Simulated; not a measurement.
**ZnSe (F-43m): Zn_i (4-fold void), q = +2**

Wanted: the geometry of Zn_i (4-fold void) at charge +2 in ZnSe (F-43m), and the states that it brings. We take a cell of 54 host atoms with 1 Zn put in.

Method: plane-wave PAW DFT, r2SCAN; relaxation and single points of a defect supercell at fixed charge in a uniform background.

## (1) The starting structure

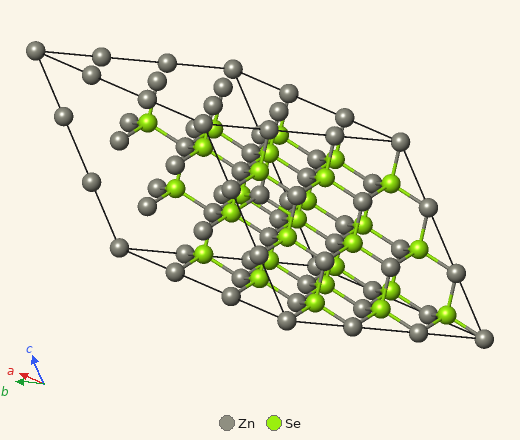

The starting structure, seen from a free direction (zinc grey, selenium green). Bonds to atoms that aren't drawn are left out. Some periodic images of atoms are drawn too.

The cell holds 55 atoms: 28 Zn and 27 Se. Its edges and angles: a = 12.017 Å, b = 12.017 Å, c = 12.017 Å, α = 60.0°, β = 60.0°, γ = 60.0°. It derives from ZnSe (space group F-43m). Nearest the centre at fractional (0.167, 0.833, 0.833): Zn55 at 0.00 Å, Se36 at 2.45 Å, Se18 at 2.45 Å, Se6 at 2.45 Å, Se14 at 2.45 Å, Zn35 at 2.83 Å, Zn31 at 2.83 Å, Zn23 at 2.83 Å. The cell carries charge +2.

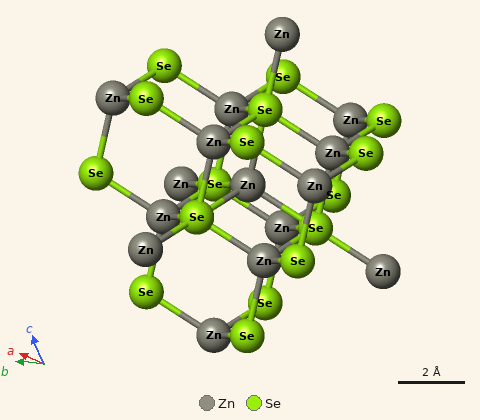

The atoms within 5 Å of the centre.

Screening for the image-charge correction: ε∞ = 7.48, ε0 = 10.54, computed on the host (DFPT, PBEsol, on the r2SCAN cell), and a cell off the functional's own equilibrium shifts the ionic part.

The cell's shortest repeat is 12.0 Å.

## (2) Geometry, r2SCAN

Each atom starts 0.05 Å or so off its site in a random direction: a symmetric start keeps its symmetry, and would miss off-centre moves and Jahn–Teller distortions. Forces are taken at one point at (¼, ¼, ¼). The cell holds 2 electrons fewer than the neutral one, with a uniform background that keeps it neutral on the whole.

The input, qp2.relax/input.yaml:

```yaml
crystal:
  lattice:
    - [0.0, 8.4973275, 8.4973275]
    - [8.4973275, 0.0, 8.4973275]
    - [8.4973275, 8.4973275, 0.0]
  atoms:
    - { symbol: Zn, position: [0.0, 0.0, 0.0] }
    - { symbol: Se, position: [0.08333333, 0.08333333, 0.08333333] }
    - { symbol: Zn, position: [0.0, 0.0, 0.33333333] }
    - { symbol: Se, position: [0.08333333, 0.08333333, 0.41666667] }
    - { symbol: Zn, position: [0.0, 0.0, 0.66666667] }
    - { symbol: Se, position: [0.08333333, 0.08333333, 0.75] }
    - { symbol: Zn, position: [0.0, 0.33333333, 0.0] }
    - { symbol: Se, position: [0.08333333, 0.41666667, 0.08333333] }
    - { symbol: Zn, position: [0.0, 0.33333333, 0.33333333] }
    - { symbol: Se, position: [0.08333333, 0.41666667, 0.41666667] }
    - { symbol: Zn, position: [0.0, 0.33333333, 0.66666667] }
    - { symbol: Se, position: [0.08333333, 0.41666667, 0.75] }
    - { symbol: Zn, position: [0.0, 0.66666667, 0.0] }
    - { symbol: Se, position: [0.08333333, 0.75, 0.08333333] }
    - { symbol: Zn, position: [0.0, 0.66666667, 0.33333333] }
    - { symbol: Se, position: [0.08333333, 0.75, 0.41666667] }
    - { symbol: Zn, position: [0.0, 0.66666667, 0.66666667] }
    - { symbol: Se, position: [0.08333333, 0.75, 0.75] }
    - { symbol: Zn, position: [0.33333333, 0.0, 0.0] }
    - { symbol: Se, position: [0.41666667, 0.08333333, 0.08333333] }
    - { symbol: Zn, position: [0.33333333, 0.0, 0.33333333] }
    - { symbol: Se, position: [0.41666667, 0.08333333, 0.41666667] }
    - { symbol: Zn, position: [0.33333333, 0.0, 0.66666667] }
    - { symbol: Se, position: [0.41666667, 0.08333333, 0.75] }
    - { symbol: Zn, position: [0.33333333, 0.33333333, 0.0] }
    - { symbol: Se, position: [0.41666667, 0.41666667, 0.08333333] }
    - { symbol: Zn, position: [0.33333333, 0.33333333, 0.33333333] }
    - { symbol: Se, position: [0.41666667, 0.41666667, 0.41666667] }
    - { symbol: Zn, position: [0.33333333, 0.33333333, 0.66666667] }
    - { symbol: Se, position: [0.41666667, 0.41666667, 0.75] }
    - { symbol: Zn, position: [0.33333333, 0.66666667, 0.0] }
    - { symbol: Se, position: [0.41666667, 0.75, 0.08333333] }
    - { symbol: Zn, position: [0.33333333, 0.66666667, 0.33333333] }
    - { symbol: Se, position: [0.41666667, 0.75, 0.41666667] }
    - { symbol: Zn, position: [0.33333333, 0.66666667, 0.66666667] }
    - { symbol: Se, position: [0.41666667, 0.75, 0.75] }
    - { symbol: Zn, position: [0.66666667, 0.0, 0.0] }
    - { symbol: Se, position: [0.75, 0.08333333, 0.08333333] }
    - { symbol: Zn, position: [0.66666667, 0.0, 0.33333333] }
    - { symbol: Se, position: [0.75, 0.08333333, 0.41666667] }
    - { symbol: Zn, position: [0.66666667, 0.0, 0.66666667] }
    - { symbol: Se, position: [0.75, 0.08333333, 0.75] }
    - { symbol: Zn, position: [0.66666667, 0.33333333, 0.0] }
    - { symbol: Se, position: [0.75, 0.41666667, 0.08333333] }
    - { symbol: Zn, position: [0.66666667, 0.33333333, 0.33333333] }
    - { symbol: Se, position: [0.75, 0.41666667, 0.41666667] }
    - { symbol: Zn, position: [0.66666667, 0.33333333, 0.66666667] }
    - { symbol: Se, position: [0.75, 0.41666667, 0.75] }
    - { symbol: Zn, position: [0.66666667, 0.66666667, 0.0] }
    - { symbol: Se, position: [0.75, 0.75, 0.08333333] }
    - { symbol: Zn, position: [0.66666667, 0.66666667, 0.33333333] }
    - { symbol: Se, position: [0.75, 0.75, 0.41666667] }
    - { symbol: Zn, position: [0.66666667, 0.66666667, 0.66666667] }
    - { symbol: Se, position: [0.75, 0.75, 0.75] }
    - { symbol: Zn, position: [0.166667, 0.833333, 0.833333] }
  host:
    repeats: [3, 3, 3]
    atoms:
      - { symbol: Zn, position: [0.0, 0.0, 0.0] }
      - { symbol: Se, position: [0.25, 0.25, 0.25] }
total_charge: 2
basis:
  ecutwfc: 500
  xc_grid: 2
hamiltonian:
  xc: r2scan
  pseudopotentials: { kind: paw, paw: { folder: soft_1 } }
kpoints:
  mp_grid: { grid: [1, 1, 1], shift: [0.25, 0.25, 0.25] }
scf:
  occupations: { method: fixed }
  max_iter: 60
output:
  forces: true
  charged_corrections:
    epsilon: 7.48
    static_epsilon: 10.54
    defect_position: [0.166667, 0.833333, 0.833333]
relax:
  f_tol: 0.02
  max_steps: 80
  random_displacement: { amplitude: 0.05, seed: 2955 }
checkpoint:
  write: "../qp2.relax.run"
  compress: false
  write_wavefunctions: true
  write_every: 100000
```

Started as:

```sh
$ dft run input.yaml --threads 5 --pin off --max-ram 37683MiB --backend cuda --events-out ev --progress --plain --runs-dir out
```

Numbers of over 12 decimals in the logs are rounded to 6 here.

The log of the run:

```text
[... repeated set-up lines and file paths are left out, and long positions are rounded to six places ...]
Engine: dft, x86_64-unknown-linux-gnu
Pseudopotentials: kind: paw
Pseudopotential: Zn, paw, valence charge 12, recommended cutoff 500 eV (meta_gga), soft_1/Zn.paw
Pseudopotential: Se, paw, valence charge 16, recommended cutoff 500 eV (meta_gga), soft_1/Se.paw
Functional definition: r2SCAN
  parameter k0 = 0.174
  parameter k1 = 0.065
  parameter a1 = 4.9479
  exchange = r2scan_x(k0 = k0, k1 = k1, a1 = a1)
  correlation = r2scan_c
device memory: the entry about to start is reckoned to put 6.7 GiB on a device that reports 78.6 GiB free
GPU FFT provider: cuFFT
GPU libraries: cuBLAS 13.8.2, cuFFT 12.4.0, cuSOLVER 12.3.4
Crystal: 55 atoms, lattice volume = 1227.092 Å³
Basis set: ecut = 500 eV, 30923 PW (Γ), exchange–correlation on 180×180×180 points (8 copies of the dense FFT grid, shifted against one another)
Bands: 460, of which v1, the nominal top of the filled ones, is band 383 counted from 1 (382 counted from 0)
Symmetry: 1 space group operations
k-points: 1
Non-local potential: Zn, projectors of the file, l = 0: 2, l = 1: 2, l = 2: 3, l = 3: 1
Non-local potential: Se, projectors of the file, l = 0: 2, l = 1: 2, l = 2: 3, l = 3: 1
PAW form: soft (Blöchl's): semilocal exchange-correlation on the pseudo side does not see the compensation charge
PAW frozen core: Zn, regenerated for the run's functional (the file was generated under x = pbe(κ = 0.804, μ = 0.219515), c = pbe(β = 0.066725))
PAW frozen core: Se, regenerated for the run's functional (the file was generated under x = pbe(κ = 0.804, μ = 0.219515), c = pbe(β = 0.066725))
PAW one-centre angular grid: Zn, 590 points (default); XC on 160 Gauss nodes
PAW one-centre angular grid: Se, 590 points (default); XC on 160 Gauss nodes
Initial density: superposition of atomic densities (chi_scale 0.1, normalization cell, long waves kept (reshape's long-wave potential 0.18 eV rms))
Initial wavefunctions: pseudopotential atomic-orbital guess
GPU buffer pool allocated for 729000 grid points (all kernels)
GPU transforms: local potential and band sums: pruned to the plane-wave sphere, on 90×90×90
Functional: x = r2scan, c = r2scan; τ floored in thin density (d = 2e-4 eV/Å³)
SCF iter   1: F=—  HF=-241095.152853 eV  |F-HF|=—  |Δ(HF+E_count)|=         —  Δρ=8.07e-2  dr2=4.40e1  dr2_τ=1.93e-1  ethr=3.10e-3  ⟨swp⟩=5.0  Hψ=1562  notcnv=0  defer=75
preconditioner: auto → Resta (q_TF=auto, 2.522 Å⁻¹)  ε∞=4.3  [insulator: Δε(μ)=1.385 eV  Ē_g=12.960 eV  n_scr=330 (ndim 8)  ℏωp=23.6 eV  f_vac=0.057  ε∞_Penn≈4.3]
SCF iter   2: F=—  HF=-241084.474607 eV  |F-HF|=—  |Δ(HF+E_count)|=    1.07e1  Δρ=1.83e-2  dr2=3.18e0  dr2_τ=8.36e-2  ethr=3.10e-3  ⟨swp⟩=3.0  Hψ=739  notcnv=0  defer=75
SCF iter   3: F=—  HF=-241083.586488 eV  |F-HF|=—  |Δ(HF+E_count)|=   8.88e-1  Δρ=1.40e-2  dr2=1.81e0  dr2_τ=1.16e-2  ethr=4.15e-4  ⟨swp⟩=2.0  Hψ=612  notcnv=0  defer=75
SCF iter   4: F=—  HF=-241083.647587 eV  |F-HF|=—  |Δ(HF+E_count)|=   6.11e-2  Δρ=5.44e-3  dr2=2.39e-1  dr2_τ=1.99e-3  ethr=2.36e-4  ⟨swp⟩=3.0  Hψ=735  notcnv=0  defer=75
SCF iter   5: F=—  HF=-241083.743089 eV  |F-HF|=—  |Δ(HF+E_count)|=   9.55e-2  Δρ=1.58e-3  dr2=2.38e-2  dr2_τ=3.00e-4  ethr=3.12e-5  ⟨swp⟩=3.0  Hψ=609  notcnv=0  defer=75
SCF iter   6: F=—  HF=-241083.742732 eV  |F-HF|=—  |Δ(HF+E_count)|=   3.57e-4  Δρ=8.03e-4  dr2=4.70e-3  dr2_τ=3.90e-5  ethr=3.11e-6  ⟨swp⟩=2.0  Hψ=638  notcnv=0  defer=75
SCF iter   7: F=—  HF=-241083.741625 eV  |F-HF|=—  |Δ(HF+E_count)|=   1.11e-3  Δρ=3.20e-4  dr2=8.26e-4  dr2_τ=1.11e-5  ethr=6.14e-7  ⟨swp⟩=2.0  Hψ=845  notcnv=0  defer=75
SCF iter   8: F=—  HF=-241083.741631 eV  |F-HF|=—  |Δ(HF+E_count)|=   5.59e-6  Δρ=1.15e-4  dr2=7.97e-5  dr2_τ=8.31e-7  ethr=1.08e-7  ⟨swp⟩=2.0  Hψ=610  notcnv=0  defer=75
SCF iter   9: F=-241083.741647 eV  HF=-241083.741646 eV  |F-HF|=9.77e-7  |Δ(HF+E_count)|=   1.51e-5  Δρ=4.05e-5  dr2=9.73e-6  dr2_τ=1.36e-7  ethr=1.31e-9  ⟨swp⟩=3.0  Hψ=1700  notcnv=0
SCF 1 converged in 9 iterations: F = -241083.741647 eV  dr2 = 9.73e-6
  greatest PAW one-centre occupation: 1.000 electrons in one spin orbital (limit 2), on the Se atom at site 17 (counted from 0), in its partial waves of l = 2
relax step   1: F+E_penalty+E_count = -241083.74164716 eV  Δ(F+E_penalty+E_count) = +0.000e0 eV  max|allowed force component| = 1.647e0 eV/Å  Δτ_max = 0.0000 Å  (9 SCF iters, dr2 threshold 1.00e-5 eV, accepted)
[... the SCF cycles and remarks between the steps are left out from here to the last step ...]
relax step   2: F+E_penalty+E_count = -241084.75326276 eV  Δ(F+E_penalty+E_count) = -1.012e0 eV  max|allowed force component| = 4.807e-1 eV/Å  Δτ_max = 0.1253 Å  (7 SCF iters, dr2 threshold 1.00e-4 eV, accepted)
relax step   3: F+E_penalty+E_count = -241084.88784913 eV  Δ(F+E_penalty+E_count) = -1.346e-1 eV  max|allowed force component| = 5.219e-2 eV/Å  Δτ_max = 0.1065 Å  (7 SCF iters, dr2 threshold 1.44e-5 eV, accepted)
relax step   4: F+E_penalty+E_count = -241084.88973236 eV  Δ(F+E_penalty+E_count) = -1.883e-3 eV  max|allowed force component| = 5.011e-2 eV/Å  Δτ_max = 0.0350 Å  (8 SCF iters, accepted)
relax step   5: F+E_penalty+E_count = -241084.88803619 eV  Δ(F+E_penalty+E_count) = +1.696e-3 eV  max|allowed force component| = 6.581e-2 eV/Å  Δτ_max = 0.0274 Å  (8 SCF iters, rejected (line search))
SCF iter   1: F=—  HF=-241084.872290 eV  |F-HF|=—  |Δ(HF+E_count)|=         —  Δρ=1.18e-3  dr2=8.61e-3  dr2_τ=1.96e-2  ethr=1.39e-5  ⟨swp⟩=7.0  Hψ=1060  notcnv=0  defer=75
SCF iter   2: F=—  HF=-241084.889601 eV  |F-HF|=—  |Δ(HF+E_count)|=   1.73e-2  Δρ=6.18e-4  dr2=1.73e-3  dr2_τ=3.60e-5  ethr=1.12e-6  ⟨swp⟩=3.0  Hψ=763  notcnv=0  defer=75
SCF iter   3: F=—  HF=-241084.891320 eV  |F-HF|=—  |Δ(HF+E_count)|=   1.72e-3  Δρ=1.65e-4  dr2=1.44e-4  dr2_τ=5.75e-6  ethr=2.26e-7  ⟨swp⟩=2.0  Hψ=771  notcnv=0  defer=75
SCF iter   4: F=—  HF=-241084.889971 eV  |F-HF|=—  |Δ(HF+E_count)|=   1.35e-3  Δρ=6.75e-5  dr2=3.43e-5  dr2_τ=4.71e-7  ethr=1.88e-8  ⟨swp⟩=2.0  Hψ=770  notcnv=0  defer=73
SCF iter   5: F=—  HF=-241084.891863 eV  |F-HF|=—  |Δ(HF+E_count)|=   1.89e-3  Δρ=2.45e-5  dr2=6.34e-6  dr2_τ=1.01e-7  ethr=4.48e-9  ⟨swp⟩=2.0  Hψ=770  notcnv=0  defer=73
SCF iter   6: F=—  HF=-241084.891864 eV  |F-HF|=—  |Δ(HF+E_count)|=   1.01e-6  Δρ=6.76e-6  dr2=7.55e-7  dr2_τ=8.60e-9  ethr=8.28e-10  ⟨swp⟩=2.0  Hψ=770  notcnv=0  defer=73
SCF iter   7: F=—  HF=-241084.891865 eV  |F-HF|=—  |Δ(HF+E_count)|=   2.14e-7  Δρ=3.58e-6  dr2=1.72e-7  dr2_τ=1.47e-9  ethr=9.85e-11  ⟨swp⟩=2.0  Hψ=770  notcnv=0  defer=73
SCF iter   8: F=-241084.891865 eV  HF=-241084.891865 eV  |F-HF|=7.42e-9  |Δ(HF+E_count)|=   6.18e-8  Δρ=9.94e-7  dr2=8.14e-9  dr2_τ=1.12e-10  ethr=1.31e-11  ⟨swp⟩=4.0  Hψ=1438  notcnv=0
SCF 6 converged in 8 iterations: F = -241084.891865 eV  dr2 = 8.14e-9
relax step   6: F+E_penalty+E_count = -241084.89186471 eV  Δ(F+E_penalty+E_count) = -2.132e-3 eV  max|allowed force component| = 1.060e-2 eV/Å  Δτ_max = 0.0135 Å  (8 SCF iters, accepted)
NSCF: frozen V_eff on 1 k-points
the band table was solved once a step of the walk had ended and its energy, with any forces and stress, was formed, with the checks that follow a solve (2042 applications of the Hamiltonian). They found nothing against the state; [...]
iter 1 solved again at ethr=1.27e-12 eV; its pass at ethr=3.10e-3 eV (dr2=9.74e-9 eV) is discarded
SCF iter   1: F=—  HF=-241084.891865 eV  |F-HF|=—  |Δ(HF+E_count)|=         —  Δρ=9.95e-7  dr2=8.16e-9  dr2_τ=1.12e-10  ethr=1.27e-12  ⟨swp⟩=2.0  Hψ=1623  notcnv=0
SCF iter   2: F=-241084.891865 eV  HF=-241084.891865 eV  |F-HF|=1.75e-10  |Δ(HF+E_count)|=  4.37e-10  Δρ=4.52e-7  dr2=2.27e-9  dr2_τ=4.17e-11  ethr=1.07e-12  ⟨swp⟩=3.0  Hψ=1230  notcnv=0
SCF 7 converged in 2 iterations: F = -241084.891865 eV  dr2 = 2.27e-9
NSCF: frozen V_eff on 1 k-points
the band table was solved once a step of the walk had ended and its energy, with any forces and stress, was formed, with the checks that follow a solve (1592 applications of the Hamiltonian). They found nothing against the state; [...]
SCF converged after 2 iterations
Free energy (F): -241084.891865 eV
Harris-Foulkes:  -241084.891865 eV  (|F-HF|=1.75e-10)
Internal energy: -241084.891865 eV  (E = F + TS)
E sigma→0 (E₀):  -241084.891865 eV
Fermi energy:    6.388442 eV
--- Per-component energies (eV) ---
  E_band       = -10829.488793
  E_kinetic    = 7081.020683
  E_local      = -132619.205807  (includes V_loc(G=0)·N_el)
  E_nonlocal   = 13584.001491
  E_hartree    = 61292.851733
  E_xc         = -4121.991130
  E_vxc        = -4034.222705  (∫ρ·V_xc dr)
  E_paw        = -111488.778774  (= ΣΔE_a)
  E_vpaw       = -17627.184567  (= ΣTr[D̂ρ^β])
  E_aug_tail   = 0.001992  (compensation charges beyond the density's cutoff)
  E_vtau       = 200.392862  (kinetic-family band-sum trace: ∫τ·v_τ [+ j·A + Jᵃ·Aᵃ] dr)
  E_ewald      = -74760.030260
  E_core_change = -52.761792  (= ΣΔE_core)
  E_smearing   = -0.000000  (= −TS)
  E_closure    = 0.000000  (closes the sum)
  E_deformation_potential = 24.891929  (in the stress; not in F)
  Σ components = -241084.891865   (vs F -241084.891865, Δ=0.00e0)
--- Forces (eV/Å), atoms counted from 1 ---
  atom   1  Zn    -0.00014095    -0.00641911     0.00290831
  atom   2  Se     0.00246795     0.00215541    -0.00010318
  [... 2 atoms left out ...]
  atom   5  Zn    -0.00153652     0.00260909    -0.00112734
  atom   6  Se    -0.00267242     0.00295140    -0.00727739
  [... 6 atoms left out ...]
  atom  13  Zn     0.00204760     0.00551576     0.00372377
  atom  14  Se    -0.00974779    -0.00832750     0.00351386
  [... 3 atoms left out ...]
  atom  18  Se     0.00266812     0.00572551    -0.00140089
  [... 4 atoms left out ...]
  atom  23  Zn     0.00438844    -0.00642390     0.00246979
  [... 7 atoms left out ...]
  atom  31  Zn    -0.00187203    -0.00289342    -0.00339841
  [... 3 atoms left out ...]
  atom  35  Zn     0.00404390     0.00864542     0.00457374
  atom  36  Se     0.00189911    -0.00384433    -0.01058375
  [... 18 atoms left out ...]
  atom  55  Zn     0.00191797     0.00134437     0.00241955
  max |Σ_I F_I| component: 3.03e-4 eV/Å
--- Charged-cell corrections in eV (Makov–Payne, q = +2.000 e, ε = 10.540) ---
  F (periodic)     = -241084.891865  (uncorrected; the corrections below are reported, never added to it)
  E_corr1          = +0.737149  (monopole, q²α_M/2εL)
  F Makov-Payne    = -241084.154716  (F + E_corr1; no measured alignment; for a localised charge, not one spread in a band: unchecked)
  no potential alignment in this run, which stands beside a crystal: run the host's input off dft write-host-input, and read the two finished runs by dft place-levels (neither reads a slab, a wire or a sheet, whose cell leaves a vacuum)
--- Band table (eV) ---
  k-point 0: bands = ["-41.5095", "-41.4820", "-41.4816", "-41.4762", [... 452 left out ...] "14.4991", "14.5316", "14.6458", "14.6612"]
--- Relaxed structure (6 steps of the walk, 5 accepted, 0 SCFs on fresh bases) ---
  F+E_penalty+E_count = -241084.89186471 eV   max|allowed force component| = 1.060e-2 eV/Å
  atoms:
    - { symbol: Zn, position: [-0.008214, 0.008794, 0.009843] }
    - { symbol: Se, position: [0.084988, 0.084412, 0.084654] }
    [... 2 atoms left out ...]
    - { symbol: Zn, position: [-0.008729, 0.010228, 0.658327] }
    - { symbol: Se, position: [0.083646, 0.082851, 0.750547] }
    [... 6 atoms left out ...]
    - { symbol: Zn, position: [-0.008723, 0.658151, 0.009992] }
    - { symbol: Se, position: [0.083526, 0.749920, 0.083586] }
    [... 3 atoms left out ...]
    - { symbol: Se, position: [0.082674, 0.749913, 0.749750] }
    [... 4 atoms left out ...]
    - { symbol: Zn, position: [0.342842, 0.008700, 0.658571] }
    [... 7 atoms left out ...]
    - { symbol: Zn, position: [0.342718, 0.658343, 0.009426] }
    [... 3 atoms left out ...]
    - { symbol: Zn, position: [0.342669, 0.658207, 0.658132] }
    - { symbol: Se, position: [0.416422, 0.749974, 0.750283] }
    [... 18 atoms left out ...]
    - { symbol: Zn, position: [0.166486, 0.832878, 0.833709] }
```

It took 10 s on 1 × NVIDIA H100 80GB HBM3 with 5 threads of AMD EPYC 7R13 (Zen 3), shared host; peak memory 2.3 GiB.

Relaxation path:

```
step  energy less that of the first step (eV)  largest force component (eV/Å)
   1                                   0.0000                          1.6471
   2                                  -1.0116                          0.4807
   3                                  -1.1462                          0.0522
   4                                  -1.1481                          0.0501
   5                                  -1.1464                          0.0658
   6                                  -1.1502                          0.0106
```

Relaxation step 5 was tried and not accepted.

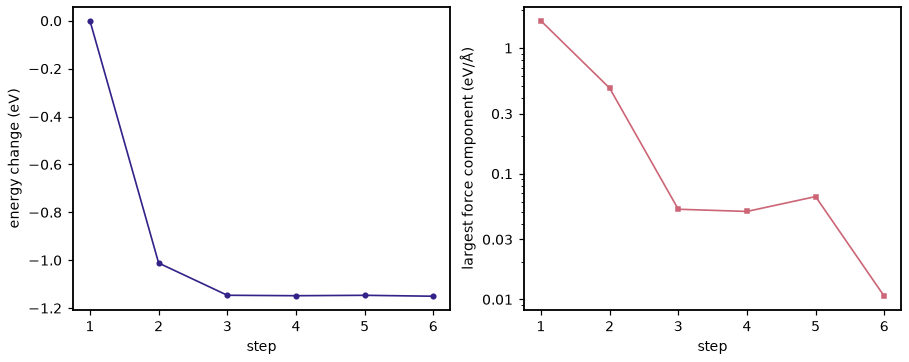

Energy and largest force along the relaxation.

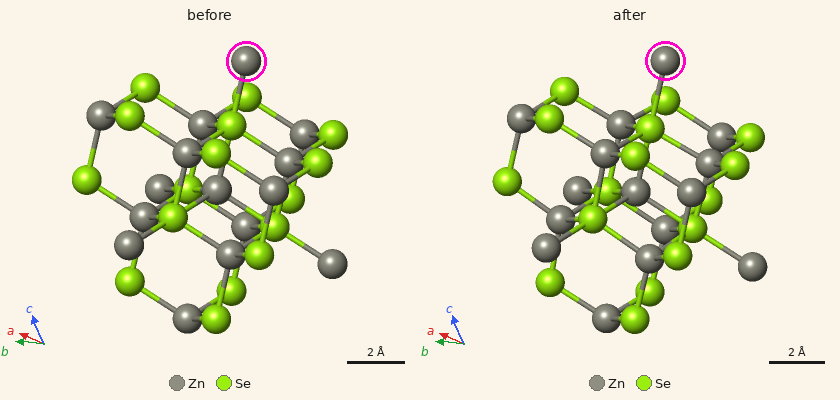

Before and after: the atoms that start within 5 Å of the centre. Zn15, which moves most, is ringed if it is among them.

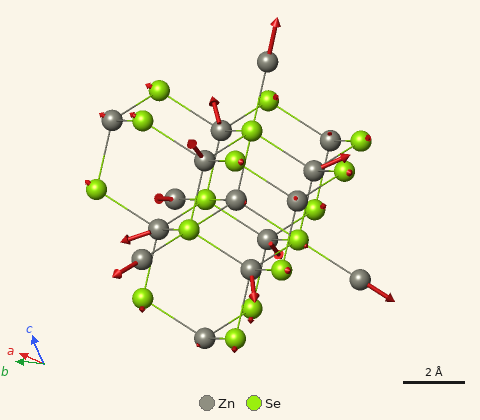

Displacements in the relaxation from the typed sites near the centre, exaggerated, the mean shift taken out; the longest in the cell stands for 0.18 Å.

The atoms that moved most (Å, from the sites as typed, ahead of the random displacement, the mean shift of all atoms taken out):

```
atom      dx      dy      dz  length
Zn15   0.103   0.105  -0.102   0.179
Zn53  -0.101   0.103   0.102   0.176
Zn11   0.101  -0.097   0.100   0.172
Zn31   0.004   0.154   0.006   0.154
 Zn1   0.153   0.008   0.002   0.153
Zn23  -0.001   0.006   0.151   0.152
 Zn5   0.010  -0.151   0.009   0.151
Zn35  -0.150   0.001   0.004   0.150
```

The largest force component ends at 0.0106 eV/Å, within the tolerance of 0.02 eV/Å. The energy fell by 1.15 eV, counted from the randomly displaced start.

Neighbours of Zn55 at the end:

```
atom  distance (Å)
Se14         2.452
Se36         2.452
 Se6         2.453
Se18         2.460
Zn13         2.974
Zn35         2.976
 Zn5         2.979
Zn31         2.991
 Zn1         2.992
Zn23         2.993
```

(Continued in part 2 of 2.)

[Logs are printed without paths, hosts, clocks, repeated set-up lines and the standing remarks that a program may print on its own settings, such as how far it seeks lower states.]

[Hosts, paths, dates, database ids (printed as entryN), source tags and the programs' standing remarks are cut or masked in the printed files.]

[A defect's name tells the site on which it was built; relaxed atoms can leave that site.]

[For some hosts the program warned that the k-mesh of the response run may be too coarse for force constants and the static dielectric constant; such warnings are not shown here.]
